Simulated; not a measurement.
# KCNO: structure types compared, part 4 of 4

2 trial structures of KCNO are relaxed, then compared.

DFT PBE, scalar-relativistic, plane waves, PAW.

## Step 8: Relaxing cell and atoms (candidate B)

input.yaml

```yaml
crystal:
  lattice:
    - [0.0, 4.2392798115, 4.3980791919]
    - [3.5851536313, 0.0, 4.3980791919]
    - [3.5851536313, 4.2392798115, 0.0]
  atoms:
    - { symbol: K, position: [0.25, 0.25, 0.25] }
    - { symbol: K, position: [0.75, 0.75, 0.75] }
    - { symbol: C, position: [0.0, 0.0, 0.0] }
    - { symbol: C, position: [0.5, 0.5, 0.5] }
    - { symbol: "N", position: [0.3581243296, 0.3581243296, 0.6418756704] }
    - { symbol: "N", position: [0.6418756704, 0.6418756704, 0.3581243296] }
    - { symbol: O, position: [0.8620624271, 0.1379375729, 0.8620624271] }
    - { symbol: O, position: [0.1379375729, 0.8620624271, 0.1379375729] }
basis:
  ecutwfc: 420
kpoints:
  mp_grid: { grid: [6, 6, 6] }
hamiltonian:
  xc: pbe
scf:
  occupations: { method: gaussian, width: 0.02 }
output:
  forces: true
  stress: true
  eigenvalues: true
relax:
  adjacent_minimum: "off"
  f_tol: 0.01
  max_steps: 80
  cell: { stress_tol: 0.05 }
```

The run is started by

```
$ dft run input.yaml --threads 1 --pin off --max-ram 2560MiB --backend cpu --events-out ev --progress --plain --runs-dir out
```

Log:

```text
Warning: RAYON_NUM_THREADS=1 ignored (pool sized by the plan → 1); use --threads N
Engine: dft, aarch64-unknown-linux-gnu
Pseudopotentials: kind: paw
Pseudopotential: K, paw, valence charge 9, recommended cutoff 420 eV (normal), K.paw
Pseudopotential: C, paw, valence charge 4, recommended cutoff 420 eV (normal), C.paw
Pseudopotential: N, paw, valence charge 5, recommended cutoff 420 eV (normal), N.paw
Pseudopotential: O, paw, valence charge 6, recommended cutoff 420 eV (normal), O.paw
Functional definition: PBE
  parameter kappa = 0.804
  parameter beta = 0.06672455060314922
  exchange = pbe_x(kappa = kappa, mu = beta*pi^2/3)
  correlation = pbe_c(beta = beta)
Crystal: 8 atoms, lattice volume = 133.688 Å³
Basis set: ecut = 420 eV, 2611 PW (Γ), exchange–correlation on 90×80×80 points (8 copies of the dense FFT grid, shifted against one another)
Bands: 32, of which v1, the nominal top of the filled ones, is band 24 counted from 1 (23 counted from 0)
Symmetry: 8 space group operations
Space group: Fmmm (ITA 69), of the structure as read, at distance tolerance 5.1e-5 Å
k-points: 46 of 216
Non-local potential: K, projectors of the file, l = 0: 3, l = 1: 2, l = 2: 2
Non-local potential: C, projectors of the file, l = 0: 2, l = 1: 2, l = 2: 1
Non-local potential: N, projectors of the file, l = 0: 2, l = 1: 2, l = 2: 1
Non-local potential: O, projectors of the file, l = 0: 2, l = 1: 2, l = 2: 1
PAW form: soft (Blöchl's): semilocal exchange-correlation on the pseudo side does not see the compensation charge
PAW one-centre angular grid: K, 110 points (default); XC on 64 Gauss nodes
PAW one-centre angular grid: C, 110 points (default); XC on 64 Gauss nodes
PAW one-centre angular grid: N, 110 points (default); XC on 64 Gauss nodes
PAW one-centre angular grid: O, 110 points (default); XC on 64 Gauss nodes
Initial density: superposition of atomic densities (neutral atoms: chi_scale 0, normalization atom), corrected by the library's trained network
Initial wavefunctions: pseudopotential atomic-orbital guess
Functional: x = pbe(κ = 0.804, μ = 0.2195149727645171), c = pbe(β = 0.06672455060314922)
SCF iter   1: F=—  HF=-5481.460057 eV  |F-HF|=—  |Δ(HF+E_count)|=         —  Δρ=6.73e-3  dr2=1.03e-1  ethr=1.77e-3  ⟨swp⟩=7.1  Hψ=7457  notcnv=0
preconditioner: auto → Resta (q_TF=auto, 2.300 Å⁻¹)  ε∞=3.1  [insulator: Δε(μ)=2.356 eV  Ē_g=13.911 eV  σ=0.020 eV  W_gap=1.00  n_scr=26 (ndim 8)  ℏωp=20.3 eV  f_vac=0.055  D(μ)=0.00/eV (n_scr^D=0)  ε∞_Penn≈3.1]
SCF iter   2: F=—  HF=-5481.434285 eV  |F-HF|=—  |Δ(HF+E_count)|=   2.58e-2  Δρ=2.97e-3  dr2=1.81e-2  ethr=2.15e-4  ⟨swp⟩=2.5  Hψ=2651  notcnv=0  defer=113
SCF iter   3: F=—  HF=-5481.430220 eV  |F-HF|=—  |Δ(HF+E_count)|=   4.06e-3  Δρ=1.68e-3  dr2=5.89e-3  ethr=3.78e-5  ⟨swp⟩=2.3  Hψ=2486  notcnv=0  defer=114
SCF iter   4: F=—  HF=-5481.428853 eV  |F-HF|=—  |Δ(HF+E_count)|=   1.37e-3  Δρ=5.86e-4  dr2=7.45e-4  ethr=1.23e-5  ⟨swp⟩=2.0  Hψ=2619  notcnv=0  defer=114
SCF iter   5: F=—  HF=-5481.428793 eV  |F-HF|=—  |Δ(HF+E_count)|=   6.02e-5  Δρ=2.30e-4  dr2=6.60e-5  ethr=1.55e-6  ⟨swp⟩=2.2  Hψ=2388  notcnv=0  defer=110
SCF iter   6: F=—  HF=-5481.428986 eV  |F-HF|=—  |Δ(HF+E_count)|=   1.92e-4  Δρ=1.18e-4  dr2=1.55e-5  ethr=1.38e-7  ⟨swp⟩=2.0  Hψ=2358  notcnv=0  defer=110
SCF iter   7: F=—  HF=-5481.428988 eV  |F-HF|=—  |Δ(HF+E_count)|=   2.37e-6  Δρ=2.22e-5  dr2=6.83e-7  ethr=3.24e-8  ⟨swp⟩=2.0  Hψ=2284  notcnv=0  defer=110
SCF iter   8: F=-5481.428989 eV  HF=-5481.428989 eV  |F-HF|=7.56e-8  |Δ(HF+E_count)|=   8.64e-7  Δρ=5.26e-6  dr2=4.03e-8  ethr=2.08e-10  ⟨swp⟩=11.3  Hψ=7174  notcnv=0
SCF 1 converged in 8 iterations: F = -5481.428989 eV  dr2 = 4.03e-8
relax step   1: F+E_penalty+E_count = -5481.42898883 eV  Δ(F+E_penalty+E_count) = +0.000e0 eV  max|allowed force component| = 4.091e-3 eV/Å  Δτ_max = 0.0000 Å  P = -0.042 GPa  Ω = 133.688 Å³  (8 SCF iters, dr2 threshold 1.00e-7 eV, accepted)
Crystal: 8 atoms, lattice volume = 133.449 Å³
Basis set: ecut = 420 eV, 2607 PW (Γ), exchange–correlation on 90×80×80 points (8 copies of the dense FFT grid, shifted against one another)
Initial density: handed on by an earlier stage of this run
Initial wavefunctions: those handed on with the density
iter 1 solved again at ethr=3.73e-7 eV; its pass at ethr=3.10e-3 eV (dr2=1.79e-4 eV) is discarded
SCF iter   1: F=—  HF=-5481.429421 eV  |F-HF|=—  |Δ(HF+E_count)|=         —  Δρ=5.05e-4  dr2=1.30e-4  ethr=3.73e-7  ⟨swp⟩=3.0  Hψ=7773  notcnv=0
preconditioner: auto → Resta (q_TF=auto, 2.301 Å⁻¹)  ε∞=3.2  [insulator: Δε(μ)=2.072 eV  Ē_g=13.843 eV  σ=0.020 eV  W_gap=1.00  n_scr=26 (ndim 8)  ℏωp=20.3 eV  f_vac=0.067  D(μ)=0.00/eV (n_scr^D=0)  ε∞_Penn≈3.2]
SCF iter   2: F=—  HF=-5481.429390 eV  |F-HF|=—  |Δ(HF+E_count)|=   3.05e-5  Δρ=2.44e-4  dr2=2.63e-5  ethr=2.71e-7  ⟨swp⟩=2.0  Hψ=2166  notcnv=0
SCF iter   3: F=—  HF=-5481.429566 eV  |F-HF|=—  |Δ(HF+E_count)|=   1.76e-4  Δρ=9.73e-5  dr2=6.79e-6  ethr=5.48e-8  ⟨swp⟩=2.0  Hψ=2045  notcnv=0
SCF iter   4: F=—  HF=-5481.429565 eV  |F-HF|=—  |Δ(HF+E_count)|=   3.54e-7  Δρ=1.56e-5  dr2=3.95e-7  ethr=1.41e-8  ⟨swp⟩=2.0  Hψ=1987  notcnv=0
SCF iter   5: F=—  HF=-5481.429566 eV  |F-HF|=—  |Δ(HF+E_count)|=   8.92e-8  Δρ=6.17e-6  dr2=5.49e-8  ethr=8.24e-10  ⟨swp⟩=2.1  Hψ=2373  notcnv=0
SCF iter   6: F=-5481.429566 eV  HF=-5481.429566 eV  |F-HF|=1.86e-9  |Δ(HF+E_count)|=   5.04e-9  Δρ=2.33e-6  dr2=6.54e-9  ethr=1.06e-10  ⟨swp⟩=5.1  Hψ=5141  notcnv=0
SCF 2 converged in 6 iterations: F = -5481.429566 eV  dr2 = 6.54e-9
relax step   2: F+E_penalty+E_count = -5481.42956557 eV  Δ(F+E_penalty+E_count) = -5.767e-4 eV  max|allowed force component| = 7.009e-3 eV/Å  Δτ_max = 0.0037 Å  P = +0.029 GPa  Ω = 133.449 Å³  energy of the carried Pulay correction = +4.432e-4 eV  (6 SCF iters, dr2 threshold 5.09e-8 eV, accepted)
Crystal: 8 atoms, lattice volume = 133.616 Å³
Basis set: ecut = 420 eV, 2613 PW (Γ), exchange–correlation on 90×80×80 points (8 copies of the dense FFT grid, shifted against one another)
iter 1 solved again at ethr=4.39e-8 eV; its pass at ethr=3.10e-3 eV (dr2=2.11e-5 eV) is discarded
SCF iter   1: F=—  HF=-5481.429025 eV  |F-HF|=—  |Δ(HF+E_count)|=         —  Δρ=1.38e-4  dr2=1.83e-5  ethr=4.39e-8  ⟨swp⟩=2.3  Hψ=7251  notcnv=0
preconditioner: auto → Resta (q_TF=auto, 2.300 Å⁻¹)  ε∞=3.2  [insulator: Δε(μ)=2.060 eV  Ē_g=13.839 eV  σ=0.020 eV  W_gap=1.00  n_scr=26 (ndim 8)  ℏωp=20.3 eV  f_vac=0.067  D(μ)=0.00/eV (n_scr^D=0)  ε∞_Penn≈3.2]
SCF iter   2: F=—  HF=-5481.429020 eV  |F-HF|=—  |Δ(HF+E_count)|=   4.64e-6  Δρ=6.80e-5  dr2=4.30e-6  ethr=3.81e-8  ⟨swp⟩=2.0  Hψ=2378  notcnv=0
SCF iter   3: F=—  HF=-5481.429185 eV  |F-HF|=—  |Δ(HF+E_count)|=   1.65e-4  Δρ=2.66e-5  dr2=1.29e-6  ethr=8.96e-9  ⟨swp⟩=2.9  Hψ=2535  notcnv=0
SCF iter   4: F=—  HF=-5481.429185 eV  |F-HF|=—  |Δ(HF+E_count)|=   3.27e-7  Δρ=8.48e-6  dr2=9.90e-8  ethr=2.69e-9  ⟨swp⟩=2.3  Hψ=2198  notcnv=0
SCF iter   5: F=—  HF=-5481.429185 eV  |F-HF|=—  |Δ(HF+E_count)|=   8.87e-9  Δρ=4.43e-6  dr2=2.20e-8  ethr=2.06e-10  ⟨swp⟩=2.0  Hψ=2394  notcnv=0
SCF iter   6: F=-5481.429185 eV  HF=-5481.429185 eV  |F-HF|=1.17e-10  |Δ(HF+E_count)|=  6.90e-10  Δρ=1.34e-6  dr2=1.77e-9  ethr=2.08e-11  ⟨swp⟩=4.0  Hψ=4846  notcnv=0
SCF 3 converged in 6 iterations: F = -5481.429185 eV  dr2 = 1.77e-9
relax step   3: F+E_penalty+E_count = -5481.42918484 eV  Δ(F+E_penalty+E_count) = +3.807e-4 eV  max|allowed force component| = 3.585e-4 eV/Å  Δτ_max = 0.0010 Å  P = -0.001 GPa  Ω = 133.616 Å³  energy of the carried Pulay correction = +3.761e-5 eV  (6 SCF iters, dr2 threshold 9.98e-9 eV, accepted)
Initial wavefunctions: pseudopotential atomic-orbital guess (no wavefunctions were taken with the density)
iter 1 solved again at ethr=3.96e-8 eV; its pass at ethr=3.10e-3 eV (dr2=1.90e-5 eV) is discarded
SCF iter   1: F=—  HF=-5481.428893 eV  |F-HF|=—  |Δ(HF+E_count)|=         —  Δρ=2.45e-5  dr2=5.26e-8  ethr=3.96e-8  ⟨swp⟩=4.0  Hψ=12098  notcnv=0
preconditioner: auto → Resta (q_TF=auto, 2.300 Å⁻¹)  ε∞=3.2  [insulator: Δε(μ)=2.063 eV  Ē_g=13.840 eV  σ=0.020 eV  W_gap=1.00  n_scr=26 (ndim 8)  ℏωp=20.3 eV  f_vac=0.067  D(μ)=0.00/eV (n_scr^D=0)  ε∞_Penn≈3.2]
SCF iter   2: F=—  HF=-5481.429071 eV  |F-HF|=—  |Δ(HF+E_count)|=   1.77e-4  Δρ=1.25e-5  dr2=1.36e-8  ethr=1.10e-10  ⟨swp⟩=2.2  Hψ=2562  notcnv=0
SCF iter   3: F=—  HF=-5481.429075 eV  |F-HF|=—  |Δ(HF+E_count)|=   4.15e-6  Δρ=2.17e-6  dr2=3.54e-9  ethr=2.84e-11  ⟨swp⟩=2.0  Hψ=2484  notcnv=0
SCF iter   4: F=-5481.429075 eV  HF=-5481.429075 eV  |F-HF|=4.06e-10  |Δ(HF+E_count)|=   2.81e-8  Δρ=2.25e-7  dr2=4.07e-11  ethr=1.00e-12  ⟨swp⟩=4.5  Hψ=6786  notcnv=0
SCF 4 converged in 4 iterations: F = -5481.429075 eV  dr2 = 4.07e-11
relax step   4: F+E_penalty+E_count = -5481.42907479 eV  Δ(F+E_penalty+E_count) = +1.101e-4 eV  max|allowed force component| = 3.937e-4 eV/Å  Δτ_max = 0.0000 Å  P = -0.003 GPa  Ω = 133.616 Å³  stress off target by 1.23e-2 GPa  SCF on the basis re-selected at this cell (its energy is not comparable with the rows above)  (4 SCF iters)
basis re-selected at this cell: Δ(F+E_penalty+E_count) = +1.101e-4 eV, ΔP = -0.001 GPa vs the last step (what re-selecting the basis moved, of the pressure what is left beyond the Pulay correction that the steps carried, after the strain that the cell walked since its last selection, with what the two solves' SCF thresholds leave and, on support functions, any second-order correction that the steps lacked; it is no measure of the basis error at this ecutwfc). This SCF's stress stands 1.23e-2 GPa from its target on what of the cell is left free (relax.cell.stress_tol is 5.00e-2 GPa) and its largest allowed force component is 3.94e-4 eV/Å (relax.f_tol is 1.00e-2 eV/Å): within both
SCF converged after 4 iterations
Free energy (F): -5481.429075 eV
Harris-Foulkes:  -5481.429075 eV  (|F-HF|=4.06e-10)
Internal energy: -5481.429075 eV  (E = F + TS)
E sigma→0 (E₀):  -5481.429075 eV
Fermi energy:    5.320910 eV
--- Per-component energies (eV) ---
  E_band       = -378.543737
  E_kinetic    = 1292.556101
  E_local      = -2886.670086  (includes V_loc(G=0)·N_el)
  E_nonlocal   = 270.168937
  E_hartree    = 954.759914
  E_xc         = -629.471127
  E_vxc        = -782.937720  (∫ρ·V_xc dr)
  E_paw        = -2333.155647  (= ΣΔE_a)
  E_vpaw       = -181.185862  (= ΣTr[D̂ρ^β])
  E_aug_tail   = 0.005093  (compensation charges beyond the density's cutoff)
  E_ewald      = -2149.622260
  E_smearing   = -0.000000  (= −TS)
  E_closure    = 0.000000  (closes the sum)
  Σ components = -5481.429075   (vs F -5481.429075, Δ=0.00e0)
--- Forces (eV/Å), atoms counted from 1 ---
  atom   1  K     -0.00000000    -0.00000000     0.00000000
  atom   2  K      0.00000000     0.00000000    -0.00000000
  atom   3  C      0.00000000     0.00000000     0.00000000
  atom   4  C      0.00000000     0.00000000    -0.00000000
  atom   5  N      0.00000000     0.00000000    -0.00018505
  atom   6  N      0.00000000    -0.00000000     0.00018505
  atom   7  O      0.00000000    -0.00039367    -0.00000000
  atom   8  O      0.00000000     0.00039367     0.00000000
  max |Σ_I F_I| component: 1.68e-18 eV/Å
--- Stress (GPa, compression-positive) ---
        0.007647       0.000000       0.000000
        0.000000      -0.012301       0.000000
        0.000000       0.000000      -0.003427
  P = ⅓ Tr σ = -0.0027 GPa (-0.027 kbar)
--- Band table (eV; the first three rows and the last of 46) ---
  k-point 0: bands = ["-25.5573", "-25.5048", "-21.8276", "-20.8674", "-12.7230", "-10.7226", "-9.2865", "-9.1583", "-9.1215", "-8.9865", "-8.9432", "-8.8747", "-6.7111", "-5.5530", "-5.3916", "-5.3271", "-1.9016", "-1.8327", "-0.6292", "0.2971", "0.3501", "0.8752", "4.0191", "4.1470", "6.3522", "6.8971", "6.9446", "9.6532", "10.5781", "10.9229", "11.1084", "11.5039"]
  k-point 1: bands = ["-25.5534", "-25.5080", "-21.8286", "-20.8677", "-12.7280", "-10.7307", "-9.2579", "-9.1599", "-9.1273", "-8.9729", "-8.9433", "-8.9004", "-6.6992", "-5.5383", "-5.3918", "-5.3341", "-1.9054", "-1.8428", "-0.5664", "0.2724", "0.3378", "0.8510", "4.0205", "4.1157", "6.6417", "6.8478", "6.9290", "9.7652", "10.3837", "10.5684", "10.9943", "11.5493"]
  k-point 2: bands = ["-25.5431", "-25.5170", "-21.8307", "-20.8683", "-12.7382", "-10.7452", "-9.1902", "-9.1606", "-9.1283", "-8.9771", "-8.9598", "-8.9292", "-6.6724", "-5.5125", "-5.3974", "-5.3430", "-1.9245", "-1.8534", "-0.4268", "0.2093", "0.3216", "0.8132", "3.9760", "4.0927", "6.7513", "6.9145", "7.3636", "9.7034", "9.9158", "10.1672", "11.0247", "11.1994"]
  k-point 45: bands = ["-25.5498", "-25.5084", "-21.8359", "-20.8688", "-12.7382", "-10.7019", "-9.2979", "-9.2173", "-9.0649", "-9.0184", "-8.9436", "-8.8547", "-6.5893", "-5.4712", "-5.4118", "-5.3776", "-2.0237", "-1.9001", "-0.4468", "0.2636", "0.3518", "0.6832", "4.1469", "4.2896", "6.6275", "6.8706", "7.4746", "9.8886", "10.1836", "10.3821", "10.5072", "10.6257"]
--- Relaxed structure (3 steps of the walk, 3 accepted, 1 SCFs on fresh bases) ---
  F+E_penalty+E_count = -5481.42907479 eV   max|allowed force component| = 3.937e-4 eV/Å   (the final SCF, on the basis selected at the relaxed cell)
  cell:  # Å, volume = 133.6155 Å³
    - [0.0, 4.229055091397711, 4.399116501838357]
    - [3.5910225893435905, 0.0, 4.399116501838357]
    - [3.5910225893435905, 4.229055091397711, 0.0]
  atoms:
    - { symbol: K, position: [0.24999999999999997, 0.25, 0.25] }
    - { symbol: K, position: [0.75, 0.7500000000000002, 0.7499999999999999] }
    - { symbol: C, position: [2.8144637066809987e-36, 1.975095063777437e-36, -2.8144637066809987e-36] }
    - { symbol: C, position: [0.49999999999999994, 0.5, 0.5] }
    - { symbol: N, position: [0.35816954832157316, 0.3581695483215733, 0.6418304516784268] }
    - { symbol: N, position: [0.6418304516784268, 0.641830451678427, 0.3581695483215731] }
    - { symbol: O, position: [0.8617342118076307, 0.13826578819236934, 0.8617342118076308] }
    - { symbol: O, position: [0.13826578819236934, 0.8617342118076307, 0.13826578819236934] }
```

Wall time 40 s (1 thread of Arm Neoverse V1, shared host); peak memory 0.48 GiB.

Step by step:

```
step  E - E(step 1) (eV/cell)  largest force component (eV/Å)  pressure (GPa)  volume (Å³)
   1                   0.0000                          0.0041           -0.04       133.69
   2                  -0.0006                          0.0070            0.03       133.45
   3                  -0.0002                          0.0004            0.00       133.62
   4                  -0.0001                          0.0004            0.00       133.62
```

Step 1 is the start. Step 4 repeats the geometry before it on a plane-wave basis chosen anew for that cell, so its energy need not be comparable with the rows above.

Lengths and angles in the start's conventional setting:

|  | before | after | change |
| --- | --- | --- | --- |
| a (Å) | 7.170 | 7.182 | +0.2 % |
| b (Å) | 8.479 | 8.458 | -0.2 % |
| c (Å) | 8.796 | 8.798 | 0.0 % |
| volume (Å³/atom) | 16.71 | 16.70 | -0.1 % |
| shortest distance (Å) | 1.170 | 1.169 | 0.0 % |
| space group (0.01 Å) | Fmmm | Fmmm | same |

The run keeps the 8 symmetry operations of the start, so it could not have lowered the symmetry.

## Step 9: Ranking

The summary covers parts 1 to 4.

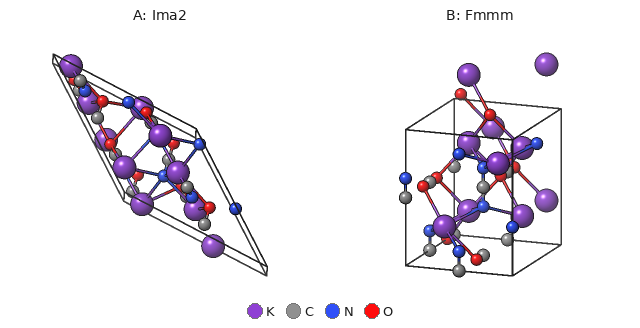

The relaxed structures, one cell each, at one scale.

Formation energies count from the elements, computed with the same settings in runs not shown here.

| candidate | start | space group at the end | atoms | volume (Å³/atom) | energy above the lowest (meV/atom) | gap on the mesh (eV) | formation energy (eV/atom) |
| --- | --- | --- | --- | --- | --- | --- | --- |
| A | structure listed in a database for this formula (Ima2, No. 46) | Ima2 | 8 | 17.13 | 0.0 | 4.67 | -0.980 |
| B | structure listed in a database for this formula (Fmmm, No. 69) | Fmmm | 8 | 16.70 | 229.3 | 2.06 | -0.751 |

In words: The lowest is A, in Ima2; B follows 229 meV/atom higher. The ranking holds among these candidates alone. With -0.98 eV/atom the lowest lies under the elements, which doesn't yet make it stable against other compounds of them.

The gaps are Kohn-Sham values of a semilocal functional, not quasiparticle or optical gaps. Such gaps usually fall short of the measured ones.
